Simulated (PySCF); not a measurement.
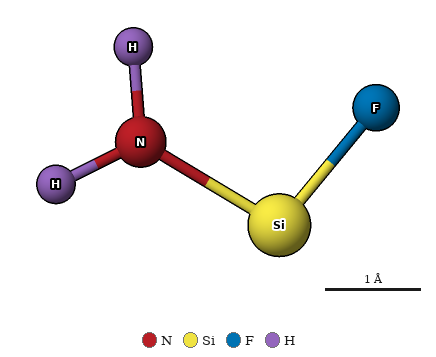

*The input geometry (ball-and-stick view, seen on its broad side).*

Bond lengths as drawn: F–Si 1.62 Å, H–N 1.01 Å and N–Si 1.70 Å.

# Polarizability calculation of SiNH$_{2}$F

The run: polarizability calculation of SiNH$_{2}$F, SMILES N[Si]F. Method and program: SVWN5/def2-TZVP, RKS (PySCF 2.14.0).

The geometry comes from this level: PBE0-D4/def2-TZVP.

The input (input.py)
```python
import numpy
from pyscf import gto, dft
from pyscf.prop.polarizability import rks

molecule = gto.Mole()
molecule.atom = '''
N     -0.796142     0.453723    -0.625688
Si     0.257192    -2.142194     0.954501
F      2.958177    -1.037082     1.892561
H      0.161383     2.096840    -0.795386
H     -2.486313     0.489628    -1.504222
'''
molecule.basis = 'def2-tzvp'
molecule.charge = 0
molecule.max_memory = 1860
molecule.unit = 'bohr'
molecule.verbose = 4
molecule.build()

mf = dft.RKS(molecule, xc='svwn')
mf.grids.level = 2
mf.conv_tol = 1e-10
mf.kernel()
if not mf.converged:
    mf = mf.newton().run(mf.mo_coeff, mf.mo_occ)

energy = mf.e_tot
print('Final energy', energy)
pol = rks.Polarizability(mf)
alpha = pol.polarizability()
print('isotropic polarizability %.4f bohr^3' % (numpy.trace(alpha) / 3))
alpha_w = pol.polarizability_with_freq(freq=0.0774)
```

Run on 1 thread of Arm Neoverse V2, 24 GiB of memory available, shared host.

Launched with:
```bash
OMP_NUM_THREADS=1 python input.py
```

What the program printed
```
PySCF version 2.14.0

[INPUT] num. atoms = 5
[INPUT] num. electrons = 32
[INPUT] charge = 0
[INPUT] spin (= nelec alpha-beta = 2S) = 0
[INPUT] symmetry False subgroup None
[INPUT] Mole.unit = bohr
[INPUT] Symbol           X                Y                Z      unit          X                Y                Z       unit  Magmom
[INPUT]  1 N     -0.421300203056   0.240099871670  -0.331099830746 AA   -0.796142000000   0.453723000000  -0.625688000000 Bohr   0.0
[INPUT]  2 Si     0.136100145231  -1.133600246170   0.505100177000 AA    0.257192000000  -2.142194000000   0.954501000000 Bohr   0.0
[INPUT]  3 F      1.565399854268  -0.548800160255   1.001500151476 AA    2.958177000000  -1.037082000000   1.892561000000 Bohr   0.0
[INPUT]  4 H      0.085400205830   1.109599942945  -0.420900145085 AA    0.161383000000   2.096840000000  -0.795386000000 Bohr   0.0
[INPUT]  5 H     -1.315700178814   0.259099979428  -0.796000002565 AA   -2.486313000000   0.489628000000  -1.504222000000 Bohr   0.0

nuclear repulsion = 101.776393137763
number of shells = 43
number of NR pGTOs = 171
number of NR cGTOs = 111
basis = def2-tzvp
ecp = {}

******** <class 'pyscf.dft.rks.RKS'> ********
method = RKS
initial guess = minao
damping factor = 0
level_shift factor = 0
DIIS = <class 'pyscf.scf.diis.CDIIS'>
diis_start_cycle = 1
diis_space = 8
diis_damp = 0
SCF conv_tol = 1e-10
SCF conv_tol_grad = None
SCF max_cycles = 50
direct_scf = True
direct_scf_tol = 1e-13
XC library pyscf.dft.libxc version 7.0.0
    S. Lehtola, C. Steigemann, M. J.T. Oliveira, and M. A.L. Marques.,  SoftwareX 7, 1–5 (2018)
XC functionals = svwn
    P. A. M. Dirac.,  Math. Proc. Cambridge Philos. Soc. 26, 376 (1930)
    F. Bloch.,  Z. Phys. 57, 545 (1929)
    S. H. Vosko, L. Wilk, and M. Nusair.,  Can. J. Phys. 58, 1200 (1980)
radial grids:
    Treutler-Ahlrichs [JCP 102, 346 (1995); DOI:10.1063/1.469408] (M4) radial grids

becke partition: Becke, JCP 88, 2547 (1988); DOI:10.1063/1.454033
pruning grids: <function nwchem_prune>
grids dens level: 2
symmetrized grids: False
atomic radii adjust function: <function treutler_atomic_radii_adjust>
small_rho_cutoff = 0
Set gradient conv threshold to 1e-05
Initial guess from minao.
tot grids = 45272
init E= -443.293854383105
  HOMO = -0.255456883651867  LUMO = -0.0979662850298482  gap/eV = 4.28554
cycle= 1 E= -443.105851542559  delta_E= 0.188  |g|= 0.743  |ddm|= 1.75
  HOMO = -0.159379547831846  LUMO = -0.0410976622027544  gap/eV = 3.21861
cycle= 2 E= -442.646028437761  delta_E= 0.46  |g|= 1.72  |ddm|= 1.26
  HOMO = -0.209636758486575  LUMO = -0.0666350497537504  gap/eV = 3.89127
cycle= 3 E= -443.20169308576  delta_E= -0.556  |g|= 0.0947  |ddm|= 0.925
  HOMO = -0.22940560451794  LUMO = -0.0804196262611043  gap/eV = 4.05411
cycle= 4 E= -443.204225409606  delta_E= -0.00253  |g|= 0.0395  |ddm|= 0.21
  HOMO = -0.223794873190432  LUMO = -0.07587102976251  gap/eV = 4.02521
cycle= 5 E= -443.204604899901  delta_E= -0.000379  |g|= 0.0119  |ddm|= 0.0539
  HOMO = -0.223677426424621  LUMO = -0.0761025067505514  gap/eV = 4.01572
cycle= 6 E= -443.20462344189  delta_E= -1.85e-05  |g|= 0.00843  |ddm|= 0.0124
  HOMO = -0.223887189012904  LUMO = -0.0762463131097562  gap/eV = 4.01751
cycle= 7 E= -443.204636552403  delta_E= -1.31e-05  |g|= 0.000857  |ddm|= 0.0049
  HOMO = -0.223903683042382  LUMO = -0.0762526206095515  gap/eV = 4.01779
cycle= 8 E= -443.204636702701  delta_E= -1.5e-07  |g|= 0.000111  |ddm|= 0.000537
  HOMO = -0.223903362048609  LUMO = -0.0762535240018067  gap/eV = 4.01776
cycle= 9 E= -443.204636705664  delta_E= -2.96e-09  |g|= 8.95e-06  |ddm|= 0.000105
  HOMO = -0.223903754635392  LUMO = -0.0762535263369557  gap/eV = 4.01777
cycle= 10 E= -443.204636705685  delta_E= -2.06e-11  |g|= 1.67e-06  |ddm|= 1.35e-05
  HOMO = -0.223903369434599  LUMO = -0.0762533555002207  gap/eV = 4.01776
```

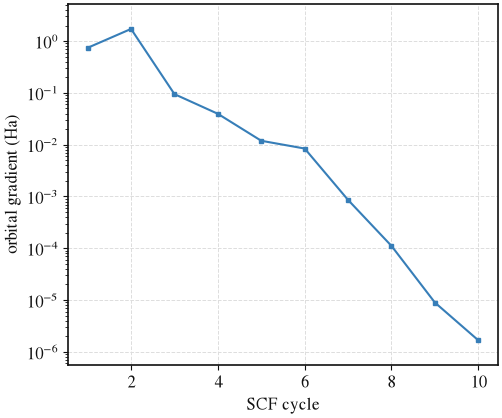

*Convergence of the self-consistent field: orbital gradient against the SCF cycle.*

The residual comes down, with one marked jump up, by a factor of about 2.5, at step 2.

```
Extra cycle  E= -443.204636705685  delta_E= -2.27e-13  |g|= 1.05e-06  |ddm|= 4.6e-06
converged SCF energy = -443.204636705685
Final energy -443.2046367056853
Isotropic polarizability 37.1081454671
Polarizability anisotropy 4.1077478012
isotropic polarizability 37.1081 bohr^3
```

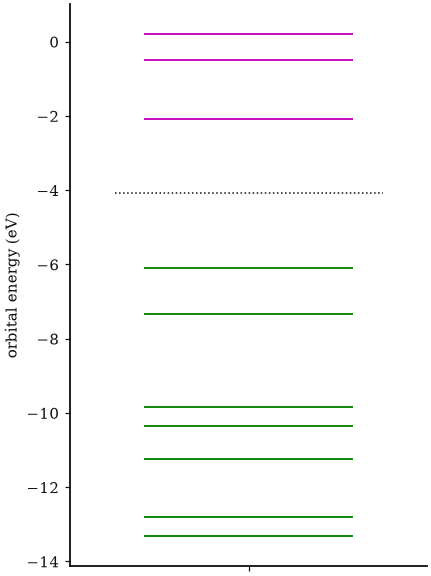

*Orbital energies near the frontier; the dotted line parts filled from empty levels, and levels within 0.02 eV of each other stand side by side.*

Highest filled −6.09 eV, lowest empty −2.08 eV, 4.01 eV apart.

Summary

```json
{"quantity": "outcome", "value": "converged"}
{"quantity": "total energy", "value": "−443.204637 hartree"}
{"quantity": "basis functions", "value": "111"}
{"quantity": "HOMO", "value": "−6.09 eV"}
{"quantity": "LUMO", "value": "−2.07 eV"}
{"quantity": "dipole moment", "value": "2.48 D"}
{"quantity": "wall time", "value": "5.6 min"}
{"quantity": "peak memory", "value": "0.34 GiB"}
```
